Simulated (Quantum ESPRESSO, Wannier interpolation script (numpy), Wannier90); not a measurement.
# FePt: cost and accuracy of the Hall conductivities, part 2 of 2

Cheaper and tighter settings are run for FePt. Which results move, and what do they cost?

Quantum ESPRESSO and Wannier90; PBE, plane waves, spinors with spin–orbit coupling; Wannier interpolation.

So far. Step 7 (Self-consistent run, Quantum ESPRESSO): The run ends ferromagnetic, in the typed pattern. Step 7 (Self-consistent run, Quantum ESPRESSO): Against the run before, the free energy moves by -217 meV an atom.

### Step 9. Sums over the zone

Level of this step: Wannier interpolation of PBE plane-wave DFT on spinors with spin-orbit coupling, PseudoDojo norm-conserving fully relativistic potentials; rigid bands, intrinsic parts; majority spin along the axis (Wannier interpolation script (numpy)).

The same sums are made on Wannier90's model.

The input, berry.in:

```
seed = w
model = wannier90
reduce_mesh = true
fermi_energy = 20.68950
temperature = 300
threads = 4
electrons = 18
moments = -0.000 0.000 3.030  -0.000 0.000 0.396
meshes = 30 30 24  60 60 48  90 90 72
outer_window = 10.87 65.37
frozen_window = 10.87 23.69
l_leaves_out = 2 5  # p shells of the metals
broadening = 0.2
plane = -0.5 -0.0 -0.5  1 0 0  0 0 1
plane_points = 61
node_window = 0.2
node_mesh = 14
```

Started as:

```bash
$ python berry.py berry.in
```

The program printed:

```text
Wannier interpolation of Berry-phase quantities

 bands 74, functions 36, k-points 100 (5 5 4), neighbours 6
 states in the outer window: 66 to 72; frozen: 20 to 24
 subspace: Omega_I = 24.1570 A^2 [...]; least singular value of the projections 1.56e-01; [...]; share on the trial orbitals 0.9885
 total spread 30.2460 A^2
   n      centre (A)                     spread (A^2)
   1   -0.5901    0.0205   -0.0135     0.8467
   2    0.0356   -0.6157   -0.0098     0.8753
   3   -0.0091    0.0123    0.5661     0.8794
   4    0.0060   -0.0081    0.6001     0.9119
   5    0.5925    0.0113    0.0001     0.8478
   6   -0.6253   -0.0251    0.0024     0.8808
[...]
sums are averaged over 16 operations of the point group (8 with time reversal)
 Fermi level of the model for 18 electrons at 300 K: 20.7467 eV (+57 meV from the typed one)
 model ready after 22 s

 anomalous Hall conductivity at the Fermi level (S/cm)
   mesh            T = 0: yz          zx          xy    |  T: yz          zx          xy       seconds   points summed
   30   30   24          0.0         0.0      -875.1  |         0.0         0.0      -821.4      27.6     21600
   60   60   48          0.0         0.0      -818.9  |         0.0         0.0      -802.3      24.4     19600
   90   90   72          0.0         0.0      -860.2  |         0.0         0.0      -834.0      63.9     55000
 mesh 30 30 24: spin Hall z:xy x:yz y:zx     335.3     901.0     304.6; orbital    1856.7    1197.2    1268.1; Nernst   0.000   0.000  -0.889
 mesh 60 60 48: spin Hall z:xy x:yz y:zx     322.8     962.0     290.1; orbital    1842.3    1212.3    1272.4; Nernst   0.000   0.000  -0.545
 mesh 90 90 72: spin Hall z:xy x:yz y:zx     324.9     940.7     283.9; orbital    1844.9    1218.6    1272.6; Nernst   0.000   0.000  -0.808
 largest part removed by the averaging on the shifted mesh 30 30 24 (noise of model and mesh): ahc 8, shc 48, ohc 17

 at the Fermi level, T = 300 K: states below 18.000, density of states 1.327 /eV a cell
 anomalous Nernst conductivity yz zx xy (A/(m K)):     0.000     0.000    -0.808
 plasma energies xx yy zz (eV):    6.369    6.369    5.556
 spin moment of the model (muB):    0.000    0.000    3.344
 orbital moment about the atoms (muB):   0.0000   0.0000   0.1451
 spin Hall conductivity ((hbar/e) S/cm); rows current, columns field
   x         0.0        0.0        0.0
             0.0        0.0      940.7
             0.0     -283.9        0.0
   y         0.0        0.0     -940.7
             0.0        0.0        0.0
           283.9        0.0        0.0
   z         0.0      324.9        0.0
          -324.9        0.0        0.0
             0.0        0.0        0.0
 orbital (atom-centred) Hall conductivity ((hbar/e) S/cm); rows current, columns field
   x         0.0        0.0        0.0
             0.0        0.0     1218.6
             0.0    -1272.6        0.0
   y         0.0        0.0    -1218.6
             0.0        0.0        0.0
          1272.6        0.0        0.0
   z         0.0     1844.9        0.0
         -1844.9        0.0        0.0
             0.0        0.0        0.0
[...]
curvature map on 61 x 61 points: largest |Omega| x y z (A^2)      246.0        0.9      408.0

 touching points of neighbouring bands within 0.2 eV: 8 found (5 s; the search isn't exhaustive)
    k (fractional)              lower band  E-EF (eV)  Chern number
  -0.1567  -0.4788  -0.0009       17       0.102 line or unresolved
   0.2592   0.2624   0.1136       18       0.200 line or unresolved
  -0.2577  -0.2598  -0.1174       18       0.187 line or unresolved
   0.2598  -0.2573   0.1173       18       0.185 line or unresolved
  -0.2570  -0.2587   0.1187       18       0.181 line or unresolved
   0.2608  -0.2585  -0.1166       18       0.192 line or unresolved
  -0.4262   0.3839   0.0001       16       0.113 line or unresolved
   0.0000   0.0000  -0.2023       19       0.113       +1

 done after 150 s
```

The job ended after 2.5 min (4 threads of Intel Xeon at 2.70GHz, shared host; peak memory 0.45 GiB).

Counting electrons on the dense mesh moves the Fermi energy by +57 meV from the typed one; the mesh and smearing of the self-consistent run and the miss of the model all enter. All sums of the script use the moved value.

The model follows the run's bands within 1.5 eV of the Fermi energy to 16 meV r.m.s. and 121 meV at worst, inside the 50 and 400 meV that were set as limits.

On the meshes from coarse to fine the Hall conductivity along the spin axis at 300 K reads -821, -802 and -834 S/cm. The last step changes it by about 4 %.

On the meshes from coarse to fine the spin Hall component z:xy at 300 K reads 335, 323 and 325 (hbar/e) S/cm. The last step changes it by under 1 %, so at the Fermi energy the sum has settled for this model.

### Step 10. Self-consistent run, Quantum ESPRESSO

The chain is run anew with the cutoff, the self-consistent mesh, the Wannier mesh and the top of the frozen window raised together, so their effects aren't told apart.

Starting order: parallel moments, majority spin along (0.00, 0.00, 1.00).

The input, scf.in:

```
&control
  calculation = 'scf', prefix = 'w', outdir = './tmp', pseudo_dir = './pseudo'
/
&system
  ibrav = 0, nat = 2, ntyp = 2
  ecutwfc = 90
  occupations = 'smearing', smearing = 'fd', degauss = 0.003675
  nbnd = 55
  noncolin = .true., lspinorb = .true.
  starting_magnetization(1) = 0.262, angle1(1) = 0.0000, angle2(1) = 0.0000
/
&electrons
  conv_thr = 1e-09, mixing_beta = 0.4, mixing_mode = 'plain', electron_maxstep = 100
/
CELL_PARAMETERS angstrom
 2.72350000 0.00000000 0.00000000
 0.00000000 2.72350000 0.00000000
 0.00000000 0.00000000 3.72000000
ATOMIC_SPECIES
 Fe 1.0 Fe.upf
 Pt 1.0 Pt.upf
ATOMIC_POSITIONS crystal
 Fe 0.00000000 0.00000000 0.00000000
 Pt 0.50000000 0.50000000 0.50000000
K_POINTS automatic
 10 10 7 0 0 0
```

Started as:

```bash
$ OMP_NUM_THREADS=1 mpirun -n 4 pw.x -nk 4 -in scf.in > scf.out
```

The program printed:

```text
[excerpt: banner, timings and solver notes left out]
[banner, memory and clock lines left out]
     bravais-lattice index     =            0
     lattice parameter (alat)  =       5.1467  a.u.
     unit-cell volume          =     186.2063 (a.u.)^3
     number of atoms/cell      =            2
     number of atomic types    =            2
     number of electrons       =        34.00
[...]
xc contribution           =     -83.31381057 Ry
     ewald contribution        =    -368.97601571 Ry
     total magnetization       =    -0.00     0.00     3.34 Bohr mag/cell
     absolute magnetization    =     3.52 Bohr mag/cell
     convergence has been achieved in  13 iterations
     XML data file, charge density, pseudopotentials, collected wavefunctions
                                        0.00s GPU  (     985 calls)
                                        0.00s GPU  (     985 calls)
[key lines of the parts left out:]
!    total energy              =    -512.31240555 Ry
the Fermi energy is    20.7889 ev
```

It took 2.5 min on 4 MPI ranks; 9.9 min of CPU time.

Numbers from this step:

```
Fermi energy           : 20.79 eV
magnetization          : 0, 0, 3.34 μB
absolute magnetization : 3.52 μB
```

The run ends ferromagnetic, in the typed pattern.

Against the run before, the free energy moves by -18 meV an atom.

### Step 11. Wannier90

Wannier90 is run for this member, with up to 200 localisation steps.

The input, w.win:

```
num_wann = 36
num_bands = 74
exclude_bands = 1-16
dis_win_max = 65.69
dis_froz_max = 24.79
dis_num_iter = 200
dis_conv_tol = 1e-7
dis_mix_ratio = 0.8
num_iter = 200
conv_tol = 1e-6
conv_window = 4
num_print_cycles = 50
guiding_centres = true
spinors = true
spn_formatted = true
write_u_matrices = true
begin projections
f=0.000000,0.000000,0.000000:s;p;d
f=0.500000,0.500000,0.500000:s;p;d
end projections
begin unit_cell_cart
ang
 2.72350000 0.00000000 0.00000000
 0.00000000 2.72350000 0.00000000
 0.00000000 0.00000000 3.72000000
end unit_cell_cart
begin atoms_frac
Fe 0.00000000 0.00000000 0.00000000
Pt 0.50000000 0.50000000 0.50000000
end atoms_frac
mp_grid = 6 6 5
begin kpoints
 0.0000000000 0.0000000000 0.0000000000
 0.0000000000 0.0000000000 0.2000000000
 0.0000000000 0.0000000000 0.4000000000
 ... (the rest of the uniform mesh)
end kpoints
```

Started as:

```bash
$ OMP_NUM_THREADS=1 mpirun -n 4 wannier90.x w > wannier90.out
```

The program printed:

```text
[excerpt: banners, tables of k-points and intermediate centres left out]
                                    SYSTEM
                                    ------
                              Lattice Vectors (Ang)
                    a_1     2.723500   0.000000   0.000000
                    a_2     0.000000   2.723500   0.000000
                    a_3     0.000000   0.000000   3.720000
                   Unit Cell Volume:      27.59292  (Ang^3)
                        Reciprocal-Space Vectors (Ang^-1)
                    b_1     2.307026   0.000000   0.000000
[...]
 All done: wannier90 exiting
```

Numbers from this step:

| Property | Result |
| --- | --- |
| gauge-invariant spread | 24.72 Å² |
| diagonal spread | 0.009453 Å² |
| off-diagonal spread | 6.680 Å² |
| total spread | 31.41 Å² |

Interpolated by postw90 (geninterp) along a path through the zone, the model misses the run's bands near the Fermi energy by 5.4 meV r.m.s. (41 meV at most).

### Step 12. Berry-phase sums

The same sums are made on Wannier90's model.

The input, berry.in:

```
seed = w
model = wannier90
reduce_mesh = true
fermi_energy = 20.78890
temperature = 300
threads = 4
electrons = 18
moments = 0.000 0.000 3.019  0.000 0.000 0.388
meshes = 30 30 25  60 60 50  90 90 75
outer_window = 10.87 65.69
frozen_window = 10.87 24.79
l_leaves_out = 2 5  # p shells of the metals
broadening = 0.2
plane = -0.5 -0.0 -0.5  1 0 0  0 0 1
plane_points = 61
node_window = 0.2
node_mesh = 14
```

Started as:

```bash
$ python berry.py berry.in
```

The program printed:

```text
Wannier interpolation of Berry-phase quantities

 bands 74, functions 36, k-points 180 (6 6 5), neighbours 6
 states in the outer window: 67 to 73; frozen: 20 to 24
 subspace: Omega_I = 24.7233 A^2 [...]; least singular value of the projections 1.56e-01; [...]; share on the trial orbitals 0.9879
 total spread 31.4131 A^2
   n      centre (A)                     spread (A^2)
   1   -0.5941    0.1291    0.0872     0.8829
   2    0.6088   -0.1170   -0.1527     0.9230
   3   -0.0331    0.0438   -0.5907     0.9440
   4    0.0785   -0.0498    0.6397     0.9997
   5    0.6088    0.1100    0.0520     0.8789
   6   -0.6368   -0.0956   -0.0630     0.9032
[...]
sums are averaged over 16 operations of the point group (8 with time reversal)
 Fermi level of the model for 18 electrons at 300 K: 20.7596 eV (-29 meV from the typed one)
 model ready after 23 s

 anomalous Hall conductivity at the Fermi level (S/cm)
   mesh            T = 0: yz          zx          xy    |  T: yz          zx          xy       seconds   points summed
   30   30   25          0.0         0.0      -906.2  |         0.0         0.0      -833.9      27.5     22500
   60   60   50          0.0         0.0      -827.5  |         0.0         0.0      -835.8      32.1     22680
   90   90   75          0.0         0.0      -805.7  |         0.0         0.0      -832.7      74.9     51840
 mesh 30 30 25: spin Hall z:xy x:yz y:zx     333.4     910.5     275.6; orbital    1821.5    1213.2    1263.8; Nernst   0.000   0.000  -0.567
 mesh 60 60 50: spin Hall z:xy x:yz y:zx     330.8     923.8     274.9; orbital    1816.2    1199.1    1268.6; Nernst   0.000   0.000  -0.286
 mesh 90 90 75: spin Hall z:xy x:yz y:zx     330.8     942.4     283.7; orbital    1819.3    1207.9    1269.8; Nernst   0.000   0.000  -0.670
 largest part removed by the averaging on the shifted mesh 30 30 25 (noise of model and mesh): ahc 21, shc 162, ohc 17

 at the Fermi level, T = 300 K: states below 18.000, density of states 1.333 /eV a cell
 anomalous Nernst conductivity yz zx xy (A/(m K)):     0.000     0.000    -0.670
 plasma energies xx yy zz (eV):    6.311    6.311    5.518
 spin moment of the model (muB):    0.000    0.000    3.332
 orbital moment about the atoms (muB):   0.0000   0.0000   0.1436
 spin Hall conductivity ((hbar/e) S/cm); rows current, columns field
   x         0.0        0.0        0.0
             0.0        0.0      942.4
             0.0     -283.7        0.0
   y         0.0        0.0     -942.4
             0.0        0.0        0.0
           283.7        0.0        0.0
   z         0.0      330.8        0.0
          -330.8        0.0        0.0
             0.0        0.0        0.0
 orbital (atom-centred) Hall conductivity ((hbar/e) S/cm); rows current, columns field
   x         0.0        0.0        0.0
             0.0        0.0     1207.9
             0.0    -1269.8        0.0
   y         0.0        0.0    -1207.9
             0.0        0.0        0.0
          1269.8        0.0        0.0
   z         0.0     1819.3        0.0
         -1819.3        0.0        0.0
             0.0        0.0        0.0
[...]
curvature map on 61 x 61 points: largest |Omega| x y z (A^2)      230.5        1.5      378.1

 touching points of neighbouring bands within 0.2 eV: 1 found (6 s; the search isn't exhaustive)
    k (fractional)              lower band  E-EF (eV)  Chern number
   0.0000   0.0000  -0.2035       19       0.085       +1

 done after 175 s
```

The job ended after 2.9 min (4 threads; peak memory 0.72 GiB).

Counting electrons on the dense mesh moves the Fermi energy by -29 meV from the typed one; the mesh and smearing of the self-consistent run and the miss of the model all enter. All sums of the script use the moved value.

The model follows the run's bands within 1.5 eV of the Fermi energy to 5.4 meV r.m.s. and 41 meV at worst, inside the 50 and 400 meV that were set as limits.

On the meshes from coarse to fine the Hall conductivity along the spin axis at 300 K reads -834, -836 and -833 S/cm. The last step changes it by under 1 %, so at the Fermi energy the sum has settled for this model.

On the meshes from coarse to fine the spin Hall component z:xy at 300 K reads 333, 331 and 331 (hbar/e) S/cm. The last step changes it by under 1 %, so at the Fermi energy the sum has settled for this model.

### Step 13. Side by side

```csv
run,Hall conductivity along the spin axis (S/cm),spin Hall conductivity ((hbar/e) S/cm),"miss along the path near the Fermi energy, r.m.s. (eV)"
"925.2 eV, SCF 6×6×5, Wannier 4×4×3",-785,313,0.0279
"1047.6 eV, SCF 8×8×6, Wannier 5×5×4",-834,325,0.0159
"1224.5 eV, SCF 10×10×7, Wannier 6×6×5",-833,331,0.0054
```

The runs together. Anomalous Hall conductivity against shift of the Fermi energy, zero at the neutral filling:

```csv
shift of the Fermi energy (eV),"925.2 eV, SCF 6×6×5, Wannier 4×4×3 (S/cm)","1047.6 eV, SCF 8×8×6, Wannier 5×5×4 (S/cm)","1224.5 eV, SCF 10×10×7, Wannier 6×6×5 (S/cm)"
-1.50,-1415,-1284,-1333
-1.25,-1308,-1580,-1628
-1.00,-1993,-1589,-1667
-0.75,-2034,-2174,-2074
-0.50,-1395,-1670,-1642
-0.25,-986,-1056,-1113
0.00,-785,-834,-833
0.25,-651,-600,-656
0.50,28.9,215,188
0.75,-82.6,-38.2,-70.6
1.00,109,244,199
1.25,1218,1098,1165
1.50,665,843,863
```

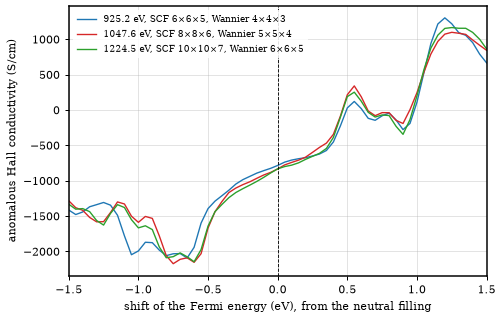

Anomalous Hall conductivity against shift of the Fermi energy.

### Step 14. Summary of results

```json
{"Hall conductivity along the spin axis, 925.2 eV, SCF 6×6×5, Wannier 4×4×3": "-785 S/cm", "Hall conductivity along the spin axis, 1047.6 eV, SCF 8×8×6, Wannier 5×5×4": "-834 S/cm", "Hall conductivity along the spin axis, 1224.5 eV, SCF 10×10×7, Wannier 6×6×5": "-833 S/cm"}
```

From the first to the last of the runs compared the Hall conductivity along the spin axis goes from -785 to -833 S/cm; the last two runs differ by about 1, less than the last mesh step of their own sums (32), so at the Fermi energy no effect of these settings is shown. In doubt for 925.2 eV, SCF 6×6×5, Wannier 4×4×3: the spin Hall value (on the coarsest mesh the averaging over the point group removed a part that isn't small against it). The spin Hall value goes 313? → 325 → 331 (? marks a value in doubt). The net moment goes 3.37 → 3.36 → 3.34 μB, and the miss along the path 28 → 16 → 5.4 meV. Only the intrinsic part is computed; wherever there are carriers, scattering adds side-jump and skew parts of either sign. The typed magnetic state was kept.

Computed beside measured (sizes):

```csv
run,computed (S/cm),measured,ratio
"925.2 eV, SCF 6×6×5, Wannier 4×4×3",785,1267,0.62
"1047.6 eV, SCF 8×8×6, Wannier 5×5×4",834,1267,0.66
"1224.5 eV, SCF 10×10×7, Wannier 6×6×5",833,1267,0.66
```

How well it matches: The last run gives 0.66 of the measured value, the right size but not more. The cited paper computes 818 S/cm itself, close to the value here, so the miss is not peculiar to this run. The measured part still holds the side jump, and samples differ; the intrinsic part is sensitive to where the functional puts states near the Fermi energy.

[Logs and program files are shortened in this print: banners, set-up blocks, solver, clock and traceback lines can be left out without a mark of their own.]

[Logs are printed without paths, hosts, clocks, repeated set-up lines and the standing remarks that a program may print on its own settings, such as how far it seeks lower states.]

[Hosts, paths, dates, database ids (printed as entryN), source tags and the programs' standing remarks are cut or masked in the printed files.]

[Where a cell is said to come from a database of computed structures, the database is the Materials Project.]

[Lattice constants of own cells that a recipe calls measured were typed without a cited source.]

[This study's Quantum ESPRESSO runs used version 7.5.]
